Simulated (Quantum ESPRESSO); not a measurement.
# MnPd: turning two sublattices against each other

How does the energy of MnPd follow the angle between its sublattices, and is it a Heisenberg cosine?

Main program and level: Quantum ESPRESSO 7.5; LDA; plane waves with GBRV 1.5 LDA potentials, no spin-orbit coupling.

### 1. The starting structure

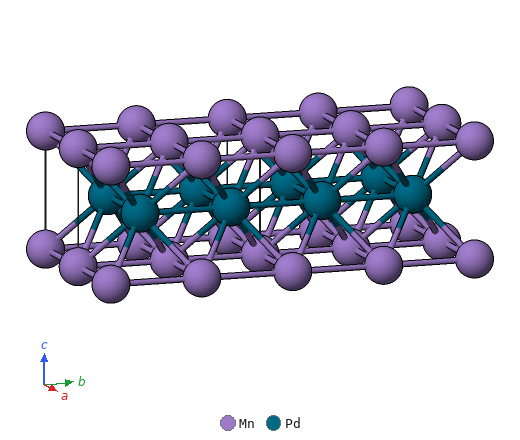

The starting structure, seen slightly off an axis (manganese light purple, palladium blue). 2×2×1 cells are drawn. Some periodic images of atoms are drawn too.

The cell comes from the Crystallography Open Database.

### 2. The collinear order that defines the sublattices

Typed as antiferro q=(0,1/2,0) +-. The wavevector q is in fractions of the reciprocal vectors of the crystal's primitive cell, as the cells of these inputs are built from it; moments change sign between cells as cos(2π q·R).

The input, pw.in:

```
&CONTROL
  calculation = 'scf'
  prefix = 'pwscf'
  outdir = './tmp'
  pseudo_dir = './pseudo'
  disk_io = 'nowf'
/
&SYSTEM
  ibrav = 0
  celldm(1) = 8
  nat = 4
  ntyp = 3
  ecutwfc = 34
  ecutrho = 238
  nbnd = 41
  occupations = 'smearing'
  smearing = 'fd'
  degauss = 0.00734986
  nspin = 2
  starting_magnetization(1) = 0.2333
  starting_magnetization(2) = -0.2333
  starting_magnetization(3) = 0
/
&ELECTRONS
  conv_thr = 4d-08
  electron_maxstep = 150
  mixing_beta = 0.3
/
ATOMIC_SPECIES
Mn1    54.9380 mn_lda_v1.5.uspp.F.UPF
Mn2    54.9380 mn_lda_v1.5.uspp.F.UPF
Pd    106.4200 pd_lda_v1.4.uspp.F.UPF
CELL_PARAMETERS alat
   0.6795927575685    0.0000000000000    0.0000000000000
   0.0000000000000    1.3591855151371    0.0000000000000
   0.0000000000000    0.0000000000000    0.8468335195979
ATOMIC_POSITIONS crystal
Mn1     0.0000000000    0.0000000000    0.0000000000
Mn2     0.0000000000    0.5000000000    0.0000000000
Pd      0.5000000000    0.2500000000    0.5000000000
Pd      0.5000000000    0.7500000000    0.5000000000
K_POINTS automatic
6 3 6 0 0 0
```

Started as:

```
OMP_NUM_THREADS=1 mpirun -n 4 pw.x -nk 4 -in pw.in > pw.out
```

What it wrote:

```text
Program PWSCF v.7.5 starts

     Message from routine setup:
     using ibrav=0 with symmetry is DISCOURAGED, use correct ibrav instead

     K-points division:     npool     =       4
     Subspace diagonalization in iterative solution of the eigenvalue problem:

     G-vector sticks info
     --------------------
     sticks:   dense  smooth     PW     G-vecs:    dense   smooth      PW
     Sum        1123     645    205                24903    10713    1959

     Using Slab Decomposition

     bravais-lattice index     =            0
     lattice parameter (alat)  =       8.0000  a.u.
     unit-cell volume          =     400.4935 (a.u.)^3
     number of atoms/cell      =            4
     number of atomic types    =            3
     number of electrons       =        62.00
     number of Kohn-Sham states=           41
     kinetic-energy cutoff     =      34.0000  Ry
     charge density cutoff     =     238.0000  Ry
     scf convergence threshold =      4.0E-08
     mixing beta               =       0.3000
     number of iterations used =            8  plain     mixing
     Exchange-correlation=  SLA  PZ   NOGX NOGC
                           (   1   1   0   0   0   0   0)

     celldm(1)=   8.000000  celldm(2)=   0.000000  celldm(3)=   0.000000
     celldm(4)=   0.000000  celldm(5)=   0.000000  celldm(6)=   0.000000

     crystal axes: (cart. coord. in units of alat)
               a(1) = (   0.679593   0.000000   0.000000 )
               a(2) = (   0.000000   1.359186   0.000000 )
               a(3) = (   0.000000   0.000000   0.846834 )

     reciprocal axes: (cart. coord. in units 2 pi/alat)
               b(1) = (  1.471469  0.000000  0.000000 )
               b(2) = (  0.000000  0.735735  0.000000 )
               b(3) = (  0.000000  0.000000  1.180870 )

     PseudoPot. # 1 for Mn read from file:
     mn_lda_v1.5.uspp.F.UPF
     Pseudo is Ultrasoft + core correction, Zval = 15.0
     Generated by new atomic code, or converted to UPF format
     Using radial grid of  859 points,  6 beta functions with:
                l(1) =   0
                l(2) =   0
                l(3) =   1
                l(4) =   1
                l(5) =   2
                l(6) =   2
     Q(r) pseudized with  8 coefficients,  rinner =    0.950   0.950   0.950
                                                       0.950   0.950

     PseudoPot. # 2 for Mn read from file:
     mn_lda_v1.5.uspp.F.UPF
     Pseudo is Ultrasoft + core correction, Zval = 15.0
     Generated by new atomic code, or converted to UPF format
     Using radial grid of  859 points,  6 beta functions with:
                l(1) =   0
                l(2) =   0
                l(3) =   1
                l(4) =   1
                l(5) =   2
                l(6) =   2
     Q(r) pseudized with  8 coefficients,  rinner =    0.950   0.950   0.950
                                                       0.950   0.950

     PseudoPot. # 3 for Pd read from file:
     pd_lda_v1.4.uspp.F.UPF
     Pseudo is Ultrasoft + core correction, Zval = 16.0
     Generated by new atomic code, or converted to UPF format
     Using radial grid of  887 points,  6 beta functions with:
                l(1) =   0
                l(2) =   0
                l(3) =   1
                l(4) =   1
                l(5) =   2
                l(6) =   2
     Q(r) pseudized with  8 coefficients,  rinner =    1.130   1.130   1.130
                                                       1.130   1.130

     atomic species   valence    mass     pseudopotential
     Mn1              15.00    54.93800     Mn( 1.00)
     Mn2              15.00    54.93800     Mn( 1.00)
     Pd               16.00   106.42000     Pd( 1.00)

     Starting magnetic structure
     atomic species   magnetization
     Mn1             0.233
     Mn2            -0.233
     Pd              0.000

      8 Sym. Ops., with inversion, found

   Cartesian axes

     site n.     atom                  positions (alat units)
         1        Mn1    tau(   1) = (   0.0000000   0.0000000   0.0000000  )
         2        Mn2    tau(   2) = (   0.0000000   0.6795928   0.0000000  )
         3        Pd     tau(   3) = (   0.3397964   0.3397964   0.4234168  )
         4        Pd     tau(   4) = (   0.3397964   1.0193891   0.4234168  )

     number of k points=    32  Fermi-Dirac smearing, width (Ry)=  0.0073
                       cart. coord. in units 2pi/alat
        k(    1) = (   0.0000000   0.0000000   0.0000000), wk =   0.0092593
        k(    2) = (   0.0000000   0.0000000   0.1968116), wk =   0.0185185
        k(    3) = (   0.0000000   0.0000000   0.3936232), wk =   0.0185185
        k(    4) = (   0.0000000   0.0000000  -0.5904348), wk =   0.0092593
        k(    5) = (   0.0000000   0.2452449   0.0000000), wk =   0.0185185
        [... 27 further k-points ...]

     Dense  grid:    24903 G-vectors     FFT dimensions: (  27,  54,  36)

     Smooth grid:    10713 G-vectors     FFT dimensions: (  24,  45,  25)

     Check: negative core charge=   -0.000021
     Generating pointlists ...
     new r_m :   0.2642 (alat units)  2.1136 (a.u.) for type    1
     new r_m :   0.2642 (alat units)  2.1136 (a.u.) for type    2
     new r_m :   0.2642 (alat units)  2.1136 (a.u.) for type    3

     Initial potential from superposition of free atoms

     starting charge      59.9999, renormalised to      62.0000

     negative rho (up, down):  7.278E-02 7.278E-02
     Starting wfcs are   50 randomized atomic wfcs

     Self-consistent Calculation

     iteration #  1     ecut=    34.00 Ry     beta= 0.30
     Davidson diagonalization with overlap
     ethr =  1.00E-02,  avg # of iterations =  2.1

     negative rho (up, down):  7.225E-02 7.225E-02

     total energy              =    -817.97732587 Ry
     estimated scf accuracy    <       8.14542706 Ry

     total magnetization       =     0.00 Bohr mag/cell
     absolute magnetization    =     5.33 Bohr mag/cell

     iteration #  2     ecut=    34.00 Ry     beta= 0.30
     Davidson diagonalization with overlap
     ethr =  1.00E-02,  avg # of iterations =  2.0

     negative rho (up, down):  7.325E-02 7.325E-02

     total energy              =    -818.95645352 Ry
     estimated scf accuracy    <       7.42056434 Ry

     total magnetization       =     0.00 Bohr mag/cell
     absolute magnetization    =     5.04 Bohr mag/cell

     iteration #  3     ecut=    34.00 Ry     beta= 0.30
     Davidson diagonalization with overlap
     ethr =  1.00E-02,  avg # of iterations =  2.0

     negative rho (up, down):  7.344E-02 7.344E-02

     total energy              =    -819.91158257 Ry
     estimated scf accuracy    <       0.24678245 Ry

     total magnetization       =     0.00 Bohr mag/cell
     absolute magnetization    =     7.16 Bohr mag/cell

     [... further iterations left out ...]

     iteration # 10     ecut=    34.00 Ry     beta= 0.30
     Davidson diagonalization with overlap
     ethr =  3.74E-07,  avg # of iterations =  2.0

     negative rho (up, down):  7.442E-02 7.442E-02

     total energy              =    -819.96230031 Ry
     estimated scf accuracy    <       0.00000676 Ry

     total magnetization       =    -0.00 Bohr mag/cell
     absolute magnetization    =     7.93 Bohr mag/cell

     iteration # 11     ecut=    34.00 Ry     beta= 0.30
     Davidson diagonalization with overlap
     ethr =  1.09E-08,  avg # of iterations =  2.4

     negative rho (up, down):  7.441E-02 7.441E-02

     total energy              =    -819.96230238 Ry
     estimated scf accuracy    <       0.00000096 Ry

     total magnetization       =    -0.00 Bohr mag/cell
     absolute magnetization    =     7.93 Bohr mag/cell

     iteration # 12     ecut=    34.00 Ry     beta= 0.30
     Davidson diagonalization with overlap
     ethr =  1.55E-09,  avg # of iterations =  1.6

     negative rho (up, down):  7.441E-02 7.441E-02

     total energy              =    -819.96230247 Ry
     estimated scf accuracy    <       0.00000017 Ry

     total magnetization       =     0.00 Bohr mag/cell
     absolute magnetization    =     7.93 Bohr mag/cell

     iteration # 13     ecut=    34.00 Ry     beta= 0.30
     Davidson diagonalization with overlap
     ethr =  2.80E-10,  avg # of iterations =  2.0

     negative rho (up, down):  7.441E-02 7.441E-02

     Magnetic moment per site  (integrated on atomic sphere of radius R)
     atom   1 (R=0.264)  charge= 13.5626  magn=  3.7118
     atom   2 (R=0.264)  charge= 13.5626  magn= -3.7118
     atom   3 (R=0.264)  charge= 14.3714  magn=  0.0000
     atom   4 (R=0.264)  charge= 14.3714  magn=  0.0000

     End of self-consistent calculation

     [... lines left out ...]
     the Fermi energy is    16.4551 ev

!    total energy              =    -819.96230251 Ry
     estimated scf accuracy    <          2.0E-09 Ry
     smearing contrib. (-TS)   =      -0.00470309 Ry
     internal energy E=F+TS    =    -819.95759942 Ry

     The total energy is F=E-TS. E is the sum of the following terms:
     one-electron contribution =    -292.90517021 Ry
     hartree contribution      =     185.77859930 Ry
     xc contribution           =    -114.80625827 Ry
     ewald contribution        =    -598.02477024 Ry

     total magnetization       =     0.00 Bohr mag/cell
     absolute magnetization    =     7.93 Bohr mag/cell

     convergence has been achieved in  13 iterations

=------------------------------------------------------------------------------=
   JOB DONE.
=------------------------------------------------------------------------------=
```

Wall time 19 s (4 MPI ranks of Arm Neoverse V2, shared host); peak memory 0.38 GiB.

Spin moment in the atom's sphere by atom:

```
atom  spin moment in the atom's sphere (μB)
 Mn1                                   3.71
 Mn2                                  -3.71
 Pd3                                   0.00
 Pd4                                   0.00
```

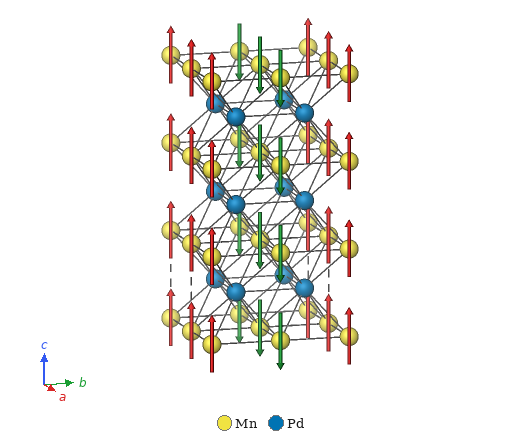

Spin moment in the atom's sphere as arrows, the longest 3.71 μB. Up and down stand for the sign. Arrows give size and sign along the axis of quantisation, drawn up and down the page. The two directions have two colours. 2×1×3 cells are drawn. Some periodic images of atoms are drawn too.

This step gave:

```yaml
smearing_term_ts: 0.06399 eV
magnetization: 0 μB
absolute_magnetization: 7.929 μB
final_state: antiferromagnetic
```

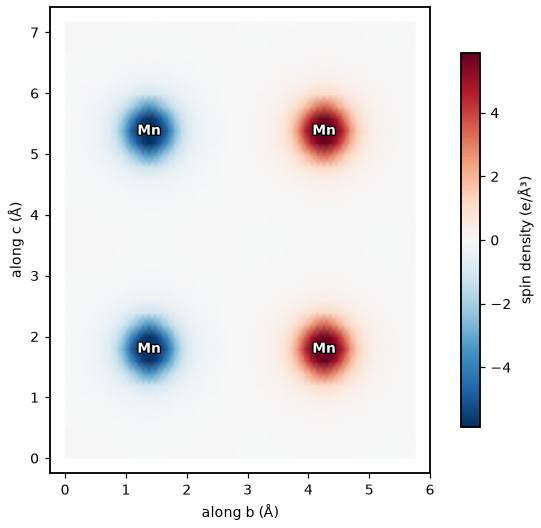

Spin density in the bc plane at fractional x = 0.000, with atoms of Mn within 0.2 Å of it. The map starts off the cell's origin, so that atoms lie inside it.

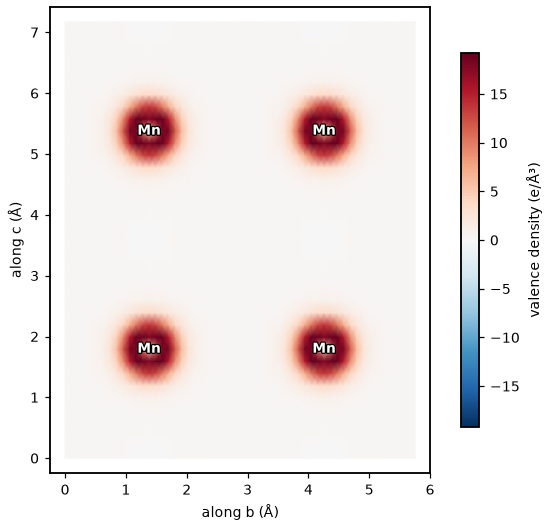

Valence density in the bc plane at fractional x = 0.000, with atoms of Mn within 0.2 Å of it. It is the smooth field of the valence electrons, not physical close to the nuclei. The map starts off the cell's origin, so that atoms lie inside it.

### 3. The parallel state in the same cell

This run has no penalty. It is needed because the penalty of the later runs acts on every atom: an induced moment is typed with its parallel value times cos(θ/2) along z and its opposed value times sin(θ/2) along x, rounded to 0.01 μB.

The input, pw.in:

```
&CONTROL
  calculation = 'scf'
  prefix = 'pwscf'
  outdir = './tmp'
  pseudo_dir = './pseudo'
  disk_io = 'nowf'
/
&SYSTEM
  ibrav = 0
  celldm(1) = 8
  nat = 4
  ntyp = 2
  ecutwfc = 34
  ecutrho = 238
  nbnd = 44
  occupations = 'smearing'
  smearing = 'fd'
  degauss = 0.00734986
  nspin = 2
  starting_magnetization(1) = 0.2333
  starting_magnetization(2) = 0
/
&ELECTRONS
  conv_thr = 4d-08
  electron_maxstep = 150
  mixing_beta = 0.3
/
ATOMIC_SPECIES
Mn     54.9380 mn_lda_v1.5.uspp.F.UPF
Pd    106.4200 pd_lda_v1.4.uspp.F.UPF
CELL_PARAMETERS alat
   0.6795927575685    0.0000000000000    0.0000000000000
   0.0000000000000    1.3591855151371    0.0000000000000
   0.0000000000000    0.0000000000000    0.8468335195979
ATOMIC_POSITIONS crystal
Mn      0.0000000000    0.0000000000    0.0000000000
Mn      0.0000000000    0.5000000000    0.0000000000
Pd      0.5000000000    0.2500000000    0.5000000000
Pd      0.5000000000    0.7500000000    0.5000000000
K_POINTS automatic
6 3 6 0 0 0
```

What it wrote:

```text
     [... lines left out ...]
Program PWSCF v.7.5 starts
     [... lines left out ...]
     number of atoms/cell      =            4
     [... lines left out ...]
     number of electrons       =        62.00
     number of Kohn-Sham states=           44
     kinetic-energy cutoff     =      34.0000  Ry
     charge density cutoff     =     238.0000  Ry
     scf convergence threshold =      4.0E-08
     [... lines left out ...]
      8 Sym. Ops., with inversion, found
     [... lines left out ...]
     number of k points=    32  Fermi-Dirac smearing, width (Ry)=  0.0073
     [... lines left out ...]
     iteration # 13     ecut=    34.00 Ry     beta= 0.30
     [... lines left out ...]
     Magnetic moment per site  (integrated on atomic sphere of radius R)
     atom   1 (R=0.264)  charge= 13.5655  magn=  3.7657
     atom   2 (R=0.264)  charge= 13.5655  magn=  3.7657
     atom   3 (R=0.264)  charge= 14.3755  magn=  0.3684
     atom   4 (R=0.264)  charge= 14.3755  magn=  0.3684
     [... lines left out ...]
     the Fermi energy is    16.4574 ev
!    total energy              =    -819.94140176 Ry
     estimated scf accuracy    <          3.2E-09 Ry
     smearing contrib. (-TS)   =      -0.00716477 Ry
     [... lines left out ...]
     total magnetization       =     8.56 Bohr mag/cell
     absolute magnetization    =     8.63 Bohr mag/cell
     convergence has been achieved in  13 iterations
```

It took 19 s on 4 MPI ranks; peak memory 0.37 GiB.

Spin moment in the atom's sphere by atom:

```
atom  spin moment in the atom's sphere (μB)
 Mn1                                   3.77
 Mn2                                   3.77
 Pd3                                   0.37
 Pd4                                   0.37
```

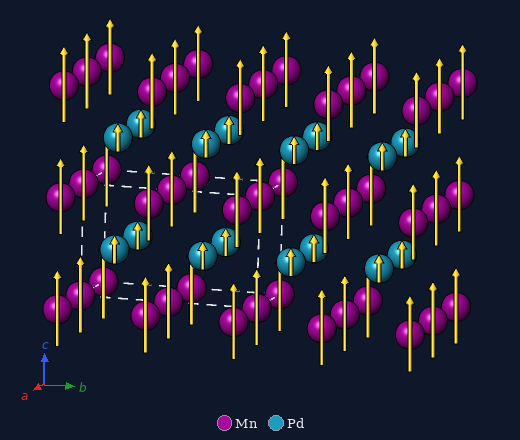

Spin moment in the atom's sphere as arrows, the longest 3.77 μB. Up and down stand for the sign. Arrows give size and sign along the axis of quantisation, drawn up and down the page. Each arrow also spans its atom, so small moments look longer than they are. 2×2×2 cells are drawn. Some periodic images of atoms are drawn too.

Numbers from this step:

| Property | Result |
| --- | --- |
| smearing term TS | 0.09748 eV |
| magnetization | 8.557 μB |
| absolute magnetization | 8.634 μB |
| final state | ferromagnetic |

(Continued in part 2 of 3.)

[Logs and program files are shortened in this print: banners, set-up blocks, solver, clock and traceback lines can be left out without a mark of their own.]

[Logs are printed without paths, hosts, clocks, repeated set-up lines and the standing remarks that a program may print on its own settings, such as how far it seeks lower states.]

[Hosts, paths, dates, database ids (printed as entryN), source tags and the programs' standing remarks are cut or masked in the printed files.]

[Where a cell is said to come from a database of computed structures, the database is the Materials Project.]
